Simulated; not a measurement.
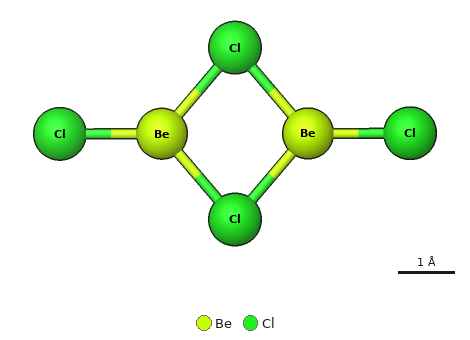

The structure (ball-and-stick view, seen on its broad side). Sticks mark near contacts. Bond lengths as drawn: Be–Cl 1.84 to 2.03 Å.

# Single-point calculation, with input and output: Be$_{2}$Cl$_{4}$ (charge +1)

System: Be$_{2}$Cl$_{4}$, charge +1, multiplicity 2.
Method: UKS PBE0-D4/def2-SVP.

The geometry comes from this level: PBE0-D4/def2-SVP.

Input
```yaml
crystal:
  periodic: [false, false, false]
  atoms:
    - {symbol: Be, position_ang: [1.303057, 0.048877, 0.164307]}
    - {symbol: Cl, position_ang: [3.123501, 0.114515, 0.392647]}
    - {symbol: Cl, position_ang: [-0.147372, -0.693197, 1.374435]}
    - {symbol: Be, position_ang: [-1.303121, -0.048098, -0.163930]}
    - {symbol: Cl, position_ang: [-3.123167, -0.117803, -0.394265]}
    - {symbol: Cl, position_ang: [0.147101, 0.695706, -1.373194]}
basis:
  gaussian: {orbitals: def2-SVP}
total_charge: 1
magnetization: {spin_polarized: true, initial_magnetization: 1}
hamiltonian: {xc: pbe0, dispersion: d4}
output: {orbitals: {seedname: orbitals}}
```

Hardware: 4 threads of Intel Xeon @ 2.60GHz, 23 GiB of memory available, shared host.

Launch command:
```bash
dft run in.yaml --threads 4 --pin off --events-out ev --progress --plain --max-ram 3916MiB
```

Output
```
Functional definition: PBE0
  name "PBE0"
  cite "Adamo & Barone, J. Chem. Phys. 110, 6158 (1999) doi:10.1063/1.478522"
  cite "Perdew, Burke & Ernzerhof, Phys. Rev. Lett. 77, 3865 (1996) doi:10.1103/PhysRevLett.77.3865"
  parent pbe
  parameter a = 0.25
  parameter kappa = 0.804
  parameter beta = 0.06672455060314922
  exchange = (1 - a)*pbe_x(kappa = kappa, mu = beta*pi^2/3) + a*exact_x
  correlation = pbe_c(beta = beta)
888 factors; integrals over basis functions are off by at most 2.9e-4 eV
mean field evaluation 1: about -50855.1469 eV, gradient 1.4e1 eV
mean field evaluation 2: about -50855.5867 eV, gradient 1.1e1 eV
mean field evaluation 4: about -50856.1593 eV, gradient 3.3e-1 eV
mean field evaluation 8: about -50856.4178 eV, gradient 2.3e-1 eV
mean field evaluation 16: about -50856.4183 eV, gradient 2.0e-5 eV
mean field evaluation 32: about -50856.3608 eV, gradient 4.4e-1 eV
mean field -50856.41825114 eV, -1868.9388990112 hartree, gradient 5.4e-6 eV, S^2 0.754573; 7 other end points of the search recorded, 0 dependent functions left out
reference -50856.41828773 eV, -1868.9389003558 hartree; 38, 37 occupied and 52, 53 virtual orbitals, 888 factors
Total energy: -50856.59855843 eV, -1868.9455251818 hartree
```

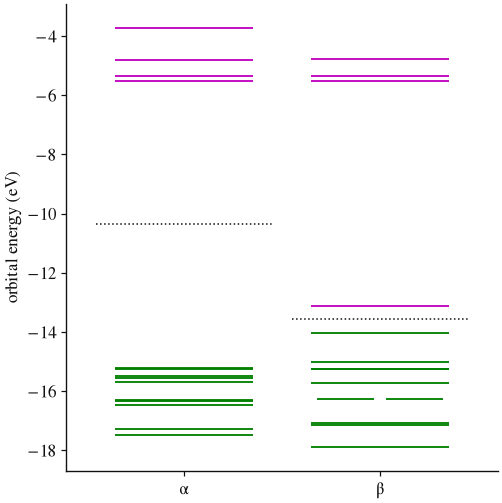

Orbital energies near the frontier for α and β spins; the dotted line parts filled from empty levels, and levels within 0.02 eV of each other stand side by side. α: highest filled −15.22 eV, lowest empty −5.52 eV, 9.70 eV apart; β: highest filled −14.04 eV, lowest empty −13.12 eV, 0.92 eV apart.

Results in brief

```csv
quantity,value
outcome,converged
total energy,−50856.5986 eV
mean-field energy,−50856.4183 eV
dispersion energy,−0.1803 eV
⟨S²⟩,0.755
SCF solution under orbital rotations,stable
HOMO (either spin),−14.04 eV
LUMO (either spin),−13.12 eV
wall time,3.8 s (CPU time 14 s)
peak memory,0.39 GiB
```
